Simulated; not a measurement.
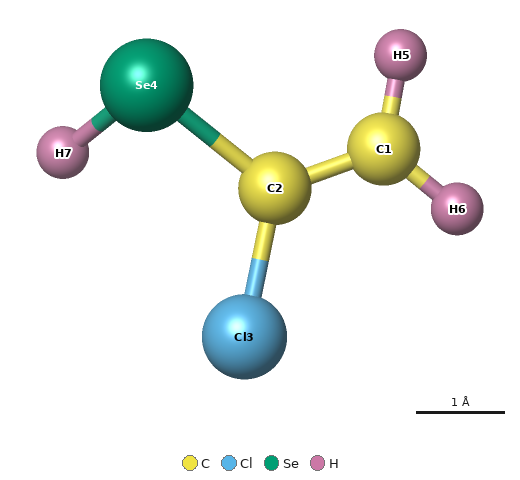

*The structure as given in the input (ball-and-stick view, seen on its broad side; atoms are numbered from 1 in the order of the input).*

# Molecular dynamics of C$_{2}$H$_{3}$ClSe

The run: molecular dynamics of C$_{2}$H$_{3}$ClSe, SMILES C=C(Cl)[SeH]. Method and program: RKS PBE/def2-SVP.

The geometry comes from this level: PBE0-D4/def2-TZVP. Figures and captions count atoms from 1; the log counts them from 0 in places.

The program's output:
```
Functional definition: PBE
  name "PBE"
  cite "Perdew, Burke & Ernzerhof, Phys. Rev. Lett. 77, 3865 (1996) doi:10.1103/PhysRevLett.77.3865"
  parent pbe
  parameter kappa = 0.804
  parameter beta = 0.06672455060314922
  exchange = pbe_x(kappa = kappa, mu = beta*pi^2/3)
  correlation = pbe_c(beta = beta)
1031 factors; their error is unknown
mean field evaluation 1: about -79953.9598 eV, gradient 5.9e1 eV
mean field evaluation 2: about -79912.8194 eV, gradient 1.2e2 eV
mean field evaluation 4: about -79961.8518 eV, gradient 2.3e1 eV
mean field evaluation 8: about -79963.1653 eV, gradient 2.4e-1 eV
mean field evaluation 16: about -79963.0381 eV, gradient 3.8e-4 eV
mean field -79963.03812228 eV, -2938.5874500998 hartree, gradient 7.1e-5 eV, S^2 0.000000; 0 other end points of the search recorded, 0 dependent functions left out
the calculation of the forces begins
reference -79963.03814915 eV, -2938.5874510871 hartree; 33, 33 occupied and 60, 60 virtual orbitals, 1031 factors
md step     0: t =     0.00 fs  T =   600.0 K  F+E_penalty+E_count = -79963.03812228 eV  E_kin = 0.542892 eV  (28 SCF iters)
these checks for a lower state are left out or cut short: starts, cluster_reference, orbital_swaps, neighbouring_geometries, increment
1031 factors; their error is unknown
mean field -79963.00767085 eV, -2938.5863310305 hartree, gradient 2.7e-5 eV, S^2 0.000000; 0 other end points of the search recorded, 0 dependent functions left out
[... from here on the field's lines of each further geometry are left out, up to the last ...]
md step     1: t =     0.50 fs  T =   539.0 K  F+E_penalty+E_count = -79963.00767085 eV  E_kin = 0.487725 eV  (31 SCF iters)
md step     2: t =     1.00 fs  T =   510.4 K  F+E_penalty+E_count = -79962.96830360 eV  E_kin = 0.461800 eV  (30 SCF iters)
md step     3: t =     1.50 fs  T =   431.5 K  F+E_penalty+E_count = -79962.92742865 eV  E_kin = 0.390463 eV  (30 SCF iters)
md step     4: t =     2.00 fs  T =   426.6 K  F+E_penalty+E_count = -79962.89663808 eV  E_kin = 0.386028 eV  (31 SCF iters)
md step     5: t =     2.50 fs  T =   380.4 K  F+E_penalty+E_count = -79962.88815743 eV  E_kin = 0.344239 eV  (31 SCF iters)
md step     6: t =     3.00 fs  T =   371.0 K  F+E_penalty+E_count = -79962.89914797 eV  E_kin = 0.335706 eV  (31 SCF iters)
md step     7: t =     3.50 fs  T =   405.6 K  F+E_penalty+E_count = -79962.92335365 eV  E_kin = 0.367013 eV  (31 SCF iters)
md step     8: t =     4.00 fs  T =   435.1 K  F+E_penalty+E_count = -79962.95197858 eV  E_kin = 0.393716 eV  (31 SCF iters)
md step     9: t =     4.50 fs  T =   505.9 K  F+E_penalty+E_count = -79962.97065154 eV  E_kin = 0.457741 eV  (31 SCF iters)
md step    10: t =     5.00 fs  T =   512.1 K  F+E_penalty+E_count = -79962.97154867 eV  E_kin = 0.463376 eV  (32 SCF iters)
md step    11: t =     5.50 fs  T =   537.8 K  F+E_penalty+E_count = -79962.95556332 eV  E_kin = 0.486641 eV  (31 SCF iters)
md step    12: t =     6.00 fs  T =   490.0 K  F+E_penalty+E_count = -79962.92923193 eV  E_kin = 0.443376 eV  (31 SCF iters)
md step    13: t =     6.50 fs  T =   461.6 K  F+E_penalty+E_count = -79962.90170056 eV  E_kin = 0.417701 eV  (31 SCF iters)
md step    14: t =     7.00 fs  T =   432.5 K  F+E_penalty+E_count = -79962.87648756 eV  E_kin = 0.391345 eV  (31 SCF iters)
md step    15: t =     7.50 fs  T =   425.7 K  F+E_penalty+E_count = -79962.85716306 eV  E_kin = 0.385141 eV  (31 SCF iters)
md step    16: t =     8.00 fs  T =   440.3 K  F+E_penalty+E_count = -79962.84683191 eV  E_kin = 0.398436 eV  (32 SCF iters)
md step    17: t =     8.50 fs  T =   462.2 K  F+E_penalty+E_count = -79962.84424226 eV  E_kin = 0.418242 eV  (31 SCF iters)
md step    18: t =     9.00 fs  T =   403.4 K  F+E_penalty+E_count = -79962.84321932 eV  E_kin = 0.364966 eV  (30 SCF iters)
md step    19: t =     9.50 fs  T =   386.7 K  F+E_penalty+E_count = -79962.84129489 eV  E_kin = 0.349881 eV  (31 SCF iters)
the calculation of the forces begins
reference -79962.83781000 eV, -2938.5800887592 hartree; 33, 33 occupied and 60, 60 virtual orbitals, 1031 factors
1031 factors; their error is unknown
mean field evaluation 192: about -79962.9659 eV, gradient 4.1e-2 eV
mean field -79962.83778304 eV, -2938.5800877686 hartree, gradient 1.2e-5 eV, S^2 0.000000; 1 other end points of the search recorded, 0 dependent functions left out
the calculation of the forces begins
reference -79962.83781000 eV, -2938.5800887592 hartree; 33, 33 occupied and 60, 60 virtual orbitals, 1031 factors
md step    20: t =    10.00 fs  T =   369.3 K  F+E_penalty+E_count = -79962.83778304 eV  E_kin = 0.334158 eV  (30 SCF iters)
```

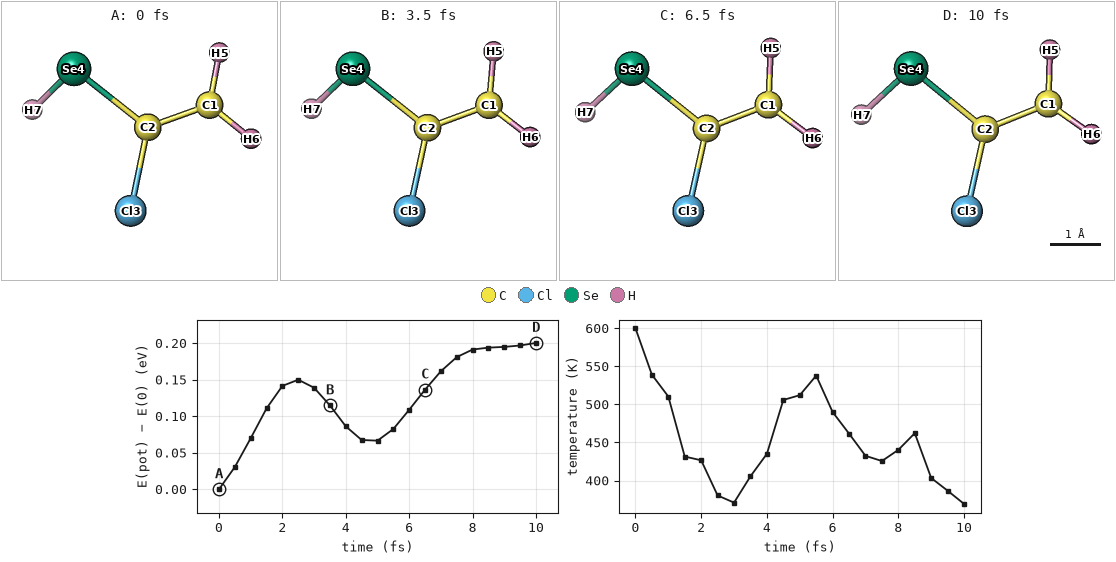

*Frames of the molecular dynamics (ball-and-stick, seen on its broad side) above the curves, on which the letters mark them.*

The trajectory kept here has 21 frames over 10 fs. The temperature starts at 600 K, ranges from 369 to 600 K and averages 447 K over the second half. The potential energy ends 0.200 eV above its first value. After an unweighted best fit of the last frame on the first, the root-mean-square displacement is 0.11 Å.

```
Total energy: -79962.83781000 eV, -2938.5800887592 hartree
Atom 0 at     0.217406     0.214203     1.189699 Å, force    -0.415948     0.297637    -1.646410 eV/Å
Atom 1 at    -0.204188     0.072533    -0.112745 Å, force     1.243372     0.221203     1.100293 eV/Å
Atom 2 at    -1.710336     0.618995    -0.694174 Å, force    -0.795716     0.155691    -0.112403 eV/Å
Atom 3 at     1.096128    -0.438198    -1.455950 Å, force    -1.382414    -0.833983    -0.866596 eV/Å
Atom 4 at     1.252893    -0.096873     1.348924 Å, force     0.161947    -0.157792     0.529373 eV/Å
Atom 5 at    -0.329348     0.842039     1.918447 Å, force     0.020763    -0.391606    -0.048553 eV/Å
Atom 6 at     0.025902    -1.136447    -2.416372 Å, force     1.167996     0.708849     1.044297 eV/Å
Dipole moment:     0.046514    -0.012007     0.013191 e Å
```

Trajectory as extended XYZ (Å, eV, eV/Å), 21 frames, from step=0 to step=20:
```
7
Properties=species:S:1:pos:R:3:forces:R:3 step=0 time_fs=0.0 energy=-79963.03812 temperature=600.0
C     0.1500    0.2605    1.1378    0.2376   0.0538   0.7259
C    -0.1703    0.1282   -0.1410   -0.1665  -0.1500  -0.8405
Cl   -1.7374    0.5555   -0.7224   -0.5350   0.1303  -0.2207
Se    1.1014   -0.4214   -1.4435    0.5601   0.0831  -0.1008
H     1.1239   -0.0526    1.4915    0.5493  -0.1854   0.2246
H    -0.5488    0.6836    1.8482   -0.3921   0.2604   0.4031
H     0.1425   -1.2219   -2.2161   -0.2535  -0.1922  -0.1915
7
Properties=species:S:1:pos:R:3:forces:R:3 step=1 time_fs=0.5 energy=-79963.00767 temperature=539.0
C     0.1513    0.2577    1.1392    0.4706  -0.0917   0.3104
C    -0.1720    0.1254   -0.1374   -0.1486  -0.1663  -0.9797
Cl   -1.7359    0.5585   -0.7199   -0.5589   0.1347  -0.2235
Se    1.1006   -0.4221   -1.4449    0.8152   0.3242   0.1784
H     1.1261   -0.0550    1.4746    0.7094  -0.2363   0.3365
H    -0.5314    0.6898    1.8372   -0.7388   0.4644   0.8047
H     0.1537   -1.2044   -2.2145   -0.5490  -0.4290  -0.4268
7
Properties=species:S:1:pos:R:3:forces:R:3 step=2 time_fs=1.0 energy=-79962.96830 temperature=510.4
C     0.1528    0.2549    1.1413    0.6577  -0.2250  -0.0635
C    -0.1736    0.1226   -0.1341   -0.1262  -0.1752  -1.0623
Cl   -1.7344    0.5613   -0.7175   -0.5807   0.1394  -0.2255
Se    1.0998   -0.4230   -1.4462    1.0693   0.5576   0.4599
H     1.1298   -0.0578    1.4581    0.8230  -0.2710   0.4317
H    -0.5157    0.6981    1.8296   -1.0011   0.6328   1.1241
H     0.1636   -1.1871   -2.2142   -0.8421  -0.6585  -0.6644
7
Properties=species:S:1:pos:R:3:forces:R:3 step=3 time_fs=1.5 energy=-79962.92743 temperature=431.5
C     0.1546    0.2519    1.1435    0.7875  -0.3283  -0.3487
C    -0.1751    0.1196   -0.1310   -0.1060  -0.1782  -1.1146
Cl   -1.7329    0.5639   -0.7154   -0.5996   0.1442  -0.2264
Se    1.0992   -0.4239   -1.4473    1.3069   0.7666   0.7258
H     1.1343   -0.0615    1.4428    0.8970  -0.2923   0.5075
H    -0.5012    0.7076    1.8250   -1.1710   0.7538   1.3466
H     0.1719   -1.1706   -2.2153   -1.1149  -0.8657  -0.8901
7
Properties=species:S:1:pos:R:3:forces:R:3 step=4 time_fs=2.0 energy=-79962.89664 temperature=426.6
C     0.1567    0.2491    1.1457    0.9166  -0.4045  -0.4866
C    -0.1763    0.1164   -0.1278   -0.0926  -0.1730  -1.1613
Cl   -1.7314    0.5664   -0.7134   -0.6121   0.1472  -0.2235
Se    1.0986   -0.4248   -1.4481    1.4834   0.9190   0.9401
H     1.1412   -0.0661    1.4293    0.8688  -0.2804   0.5444
H    -0.4876    0.7180    1.8243   -1.2388   0.8123   1.4576
H     0.1762   -1.1561   -2.2167   -1.3253  -1.0205  -1.0707
7
Properties=species:S:1:pos:R:3:forces:R:3 step=5 time_fs=2.5 energy=-79962.88816 temperature=380.4
C     0.1590    0.2466    1.1481    0.9883  -0.4013  -0.4337
C    -0.1777    0.1134   -0.1247   -0.0758  -0.1640  -1.1894
Cl   -1.7297    0.5690   -0.7115   -0.6265   0.1505  -0.2204
Se    1.0982   -0.4257   -1.4488    1.5637   0.9929   1.0753
H     1.1509   -0.0709    1.4169    0.7311  -0.2332   0.5509
H    -0.4768    0.7306    1.8285   -1.1413   0.7523   1.3905
H     0.1765   -1.1445   -2.2197   -1.4395  -1.0972  -1.1732
7
Properties=species:S:1:pos:R:3:forces:R:3 step=6 time_fs=3.0 energy=-79962.89915 temperature=371.0
C     0.1610    0.2443    1.1504    1.0093  -0.3230  -0.2431
C    -0.1792    0.1108   -0.1221   -0.0506  -0.1536  -1.1869
Cl   -1.7281    0.5717   -0.7100   -0.6470   0.1544  -0.2202
Se    1.0980   -0.4267   -1.4494    1.5442   0.9899   1.1235
H     1.1629   -0.0750    1.4050    0.5133  -0.1617   0.5389
H    -0.4690    0.7444    1.8366   -0.9175   0.5887   1.1777
H     0.1742   -1.1366   -2.2251   -1.4517  -1.0947  -1.1900
7
Properties=species:S:1:pos:R:3:forces:R:3 step=7 time_fs=3.5 energy=-79962.92335 temperature=405.6
C     0.1631    0.2424    1.1521    1.0545  -0.2134   0.0414
C    -0.1807    0.1081   -0.1201   -0.0258  -0.1369  -1.1669
Cl   -1.7266    0.5744   -0.7085   -0.6703   0.1570  -0.2218
Se    1.0977   -0.4276   -1.4500    1.4084   0.8942   1.0638
H     1.1776   -0.0786    1.3936    0.2052  -0.0630   0.5076
H    -0.4632    0.7582    1.8472   -0.6297   0.3626   0.8810
H     0.1679   -1.1312   -2.2342   -1.3423  -1.0004  -1.1051
7
Properties=species:S:1:pos:R:3:forces:R:3 step=8 time_fs=4.0 energy=-79962.95198 temperature=435.1
C     0.1655    0.2404    1.1535    1.0921  -0.0633   0.4017
C    -0.1820    0.1052   -0.1184   -0.0036  -0.1182  -1.1427
Cl   -1.7250    0.5771   -0.7070   -0.6915   0.1576  -0.2218
Se    1.0976   -0.4285   -1.4506    1.1581   0.7105   0.8944
H     1.1946   -0.0821    1.3835   -0.1600   0.0520   0.4693
H    -0.4612    0.7723    1.8591   -0.2839   0.0793   0.5142
H     0.1581   -1.1290   -2.2477   -1.1112  -0.8179  -0.9151
7
Properties=species:S:1:pos:R:3:forces:R:3 step=9 time_fs=4.5 energy=-79962.97065 temperature=505.9
C     0.1682    0.2379    1.1550    1.1039   0.1050   0.7427
C    -0.1835    0.1021   -0.1171    0.0359  -0.1004  -1.0946
Cl   -1.7234    0.5800   -0.7057   -0.7131   0.1585  -0.2199
Se    1.0974   -0.4293   -1.4512    0.8267   0.4730   0.6507
H     1.2121   -0.0862    1.3745   -0.5261   0.1652   0.4352
H    -0.4615    0.7865    1.8710    0.0700  -0.2206   0.1370
H     0.1460   -1.1303   -2.2647   -0.7973  -0.5807  -0.6511
7
Properties=species:S:1:pos:R:3:forces:R:3 step=10 time_fs=5.0 energy=-79962.97155 temperature=512.1
C     0.1712    0.2350    1.1569    1.1263   0.2388   0.9863
C    -0.1858    0.0988   -0.1157    0.1077  -0.0857  -1.0198
Cl   -1.7218    0.5830   -0.7045   -0.7397   0.1621  -0.2160
Se    1.0974   -0.4300   -1.4517    0.4599   0.2198   0.3799
H     1.2291   -0.0918    1.3676   -0.8650   0.2695   0.4017
H    -0.4612    0.7994    1.8821    0.3626  -0.4784  -0.1771
H     0.1324   -1.1335   -2.2845   -0.4518  -0.3260  -0.3550
7
Properties=species:S:1:pos:R:3:forces:R:3 step=11 time_fs=5.5 energy=-79962.95556 temperature=537.8
C     0.1748    0.2321    1.1591    1.1302   0.3528   1.1503
C    -0.1881    0.0955   -0.1140    0.1899  -0.0710  -0.9354
Cl   -1.7203    0.5862   -0.7034   -0.7606   0.1647  -0.2071
Se    1.0974   -0.4306   -1.4521    0.1034  -0.0187   0.1168
H     1.2444   -0.0969    1.3627   -1.1369   0.3500   0.3730
H    -0.4591    0.8108    1.8930    0.5923  -0.6933  -0.4352
H     0.1181   -1.1364   -2.3063   -0.1183  -0.0845  -0.0624
7
Properties=species:S:1:pos:R:3:forces:R:3 step=12 time_fs=6.0 energy=-79962.92923 temperature=490.0
C     0.1787    0.2293    1.1616    1.0792   0.4558   1.2172
C    -0.1904    0.0923   -0.1126    0.2831  -0.0518  -0.8126
Cl   -1.7190    0.5895   -0.7022   -0.7766   0.1672  -0.1965
Se    1.0974   -0.4312   -1.4525   -0.2210  -0.2284  -0.1246
H     1.2563   -0.1013    1.3594   -1.3086   0.3979   0.3536
H    -0.4541    0.8214    1.9036    0.7610  -0.8683  -0.6448
H     0.1036   -1.1381   -2.3290    0.1828   0.1277   0.2076
7
Properties=species:S:1:pos:R:3:forces:R:3 step=13 time_fs=6.5 energy=-79962.90170 temperature=461.6
C     0.1833    0.2268    1.1644    0.9757   0.5232   1.1384
C    -0.1928    0.0895   -0.1119    0.4007  -0.0278  -0.6221
Cl   -1.7178    0.5928   -0.7010   -0.7922   0.1714  -0.1874
Se    1.0974   -0.4317   -1.4528   -0.5083  -0.4074  -0.3411
H     1.2642   -0.1057    1.3579   -1.3797   0.4168   0.3432
H    -0.4466    0.8300    1.9120    0.8562  -0.9832  -0.7772
H     0.0891   -1.1401   -2.3503    0.4476   0.3070   0.4462
7
Properties=species:S:1:pos:R:3:forces:R:3 step=14 time_fs=7.0 energy=-79962.87649 temperature=432.5
C     0.1881    0.2247    1.1676    0.8594   0.5439   0.9293
C    -0.1948    0.0868   -0.1117    0.5284   0.0016  -0.3925
Cl   -1.7165    0.5964   -0.6998   -0.8043   0.1741  -0.1780
Se    1.0975   -0.4322   -1.4531   -0.7540  -0.5561  -0.5269
H     1.2696   -0.1091    1.3567   -1.3851   0.4155   0.3436
H    -0.4371    0.8362    1.9168    0.8832  -1.0333  -0.8242
H     0.0752   -1.1432   -2.3690    0.6724   0.4543   0.6487
7
Properties=species:S:1:pos:R:3:forces:R:3 step=15 time_fs=7.5 energy=-79962.85716 temperature=425.7
C     0.1930    0.2229    1.1712    0.7276   0.5334   0.6176
C    -0.1969    0.0842   -0.1116    0.6678   0.0324  -0.1388
Cl   -1.7152    0.6002   -0.6988   -0.8171   0.1761  -0.1694
Se    1.0975   -0.4328   -1.4534   -0.9552  -0.6698  -0.6698
H     1.2727   -0.1103    1.3554   -1.3220   0.3880   0.3544
H    -0.4251    0.8404    1.9193    0.8484  -1.0269  -0.8022
H     0.0626   -1.1461   -2.3850    0.8506   0.5668   0.8081
7
Properties=species:S:1:pos:R:3:forces:R:3 step=16 time_fs=8.0 energy=-79962.84683 temperature=440.3
C     0.1980    0.2211    1.1754    0.5124   0.5298   0.2159
C    -0.1989    0.0817   -0.1118    0.8148   0.0678   0.1483
Cl   -1.7140    0.6041   -0.6978   -0.8225   0.1751  -0.1593
Se    1.0975   -0.4337   -1.4539   -1.1095  -0.7472  -0.7667
H     1.2720   -0.1086    1.3548   -1.1488   0.3203   0.3798
H    -0.4113    0.8442    1.9199    0.7738  -0.9875  -0.7366
H     0.0516   -1.1472   -2.3971    0.9799   0.6416   0.9186
7
Properties=species:S:1:pos:R:3:forces:R:3 step=17 time_fs=8.5 energy=-79962.84424 temperature=462.2
C     0.2030    0.2192    1.1798    0.2527   0.5149  -0.2489
C    -0.2007    0.0789   -0.1121    0.9521   0.1088   0.4375
Cl   -1.7129    0.6083   -0.6970   -0.8190   0.1709  -0.1472
Se    1.0973   -0.4348   -1.4543   -1.2208  -0.7948  -0.8245
H     1.2684   -0.1057    1.3543   -0.8796   0.2201   0.4169
H    -0.3947    0.8470    1.9190    0.6483  -0.9044  -0.6210
H     0.0427   -1.1461   -2.4058    1.0663   0.6846   0.9872
7
Properties=species:S:1:pos:R:3:forces:R:3 step=18 time_fs=9.0 energy=-79962.84322 temperature=403.4
C     0.2077    0.2174    1.1837    0.0516   0.4509  -0.7231
C    -0.2022    0.0765   -0.1124    1.0715   0.1466   0.6899
Cl   -1.7119    0.6122   -0.6960   -0.8170   0.1679  -0.1374
Se    1.0970   -0.4360   -1.4549   -1.3064  -0.8245  -0.8591
H     1.2641   -0.1031    1.3531   -0.5879   0.1120   0.4505
H    -0.3741    0.8473    1.9182    0.4604  -0.7624  -0.4517
H     0.0349   -1.1437   -2.4120    1.1277   0.7095   1.0309
7
Properties=species:S:1:pos:R:3:forces:R:3 step=19 time_fs=9.5 energy=-79962.84130 temperature=386.7
C     0.2123    0.2159    1.1869   -0.1419   0.3652  -1.1854
C    -0.2032    0.0745   -0.1126    1.1610   0.1839   0.9032
Cl   -1.7110    0.6157   -0.6950   -0.8088   0.1631  -0.1263
Se    1.0966   -0.4371   -1.4554   -1.3628  -0.8397  -0.8776
H     1.2591   -0.1003    1.3513   -0.2532  -0.0102   0.4854
H    -0.3515    0.8453    1.9181    0.2402  -0.5820  -0.2535
H     0.0289   -1.1405   -2.4160    1.1655   0.7199   1.0541
7
Properties=species:S:1:pos:R:3:forces:R:3 step=20 time_fs=10.0 energy=-79962.83778 temperature=369.3
C     0.2174    0.2142    1.1897   -0.4159   0.2976  -1.6464
C    -0.2042    0.0725   -0.1127    1.2434   0.2212   1.1003
Cl   -1.7103    0.6190   -0.6942   -0.7957   0.1557  -0.1124
Se    1.0961   -0.4382   -1.4560   -1.3824  -0.8340  -0.8666
H     1.2529   -0.0969    1.3489    0.1619  -0.1578   0.5294
H    -0.3293    0.8420    1.9184    0.0208  -0.3916  -0.0486
H     0.0259   -1.1364   -2.4164    1.1680   0.7088   1.0443
```

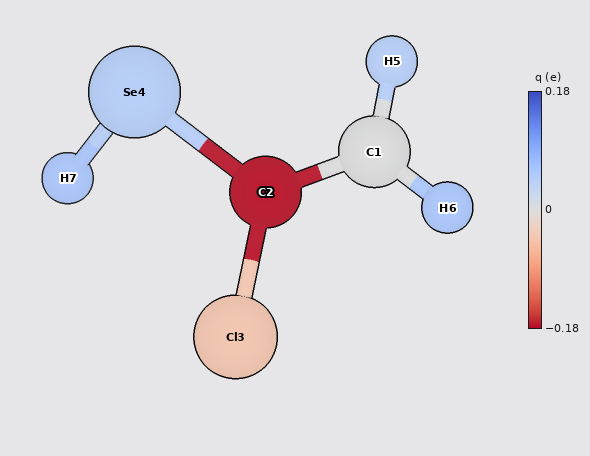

*Mulliken charges, as the colour of each atom (ball-and-stick view, seen at a tilt; atoms are numbered from 1 in the order of the input).*

By element: C −0.17 to 0.00, Cl −0.04, Se +0.05 and H +0.05 to +0.06 e.

The run was set up as follows.

Input file:
```yaml
crystal:
  periodic: [false, false, false]
  atoms:
    - {symbol: C, position_ang: [0.149984, 0.260544, 1.137759]}
    - {symbol: C, position_ang: [-0.170303, 0.128228, -0.140967]}
    - {symbol: Cl, position_ang: [-1.737396, 0.555541, -0.722433]}
    - {symbol: Se, position_ang: [1.101440, -0.421407, -1.443544]}
    - {symbol: H, position_ang: [1.123882, -0.052601, 1.491473]}
    - {symbol: H, position_ang: [-0.548784, 0.683592, 1.848197]}
    - {symbol: H, position_ang: [0.142477, -1.221897, -2.216088]}
basis:
  gaussian: {orbitals: def2-SVP}
hamiltonian: {xc: {name: PBE}}
md: {timestep: 0.5 fs, n_steps: 20, ensemble: nvt_langevin, temperature: 700, initial_velocities: maxwell_boltzmann, friction: 0.01, seed: 752}
```

Launch command:
```bash
dft run in.yaml --threads 2 --pin off --events-out ev --progress --plain --max-ram 4352MiB
```

Key numbers:

| quantity | value |
| --- | --- |
| outcome | finished |
| mean temperature over the second half | 447 K |
| trajectory | 20 steps, 10 fs |
| ensemble | nvt_langevin |
| temperature in the input | 700 K |
| time step | 0.5 fs |
| potential energy (last step) | −79962.8378 eV |
| SCF solution under orbital rotations (last step) | stable |
| largest force (length of the vector) (last step) | 1.832 eV/Å |
| dipole moment (last step) | 0.24 D |
| hardware | 2 threads of Arm Neoverse V1, 23 GiB of memory available, shared host |
| wall time | 32 s (CPU time 62 s) |
| peak memory | 0.13 GiB |

Remarks:

So short a trajectory is not equilibrated. The logged temperature at the start can lie below the typed one, since it is counted over all degrees of freedom. The temperature stays far from the 700 K of the thermostat over the second half: the run isn't equilibrated.
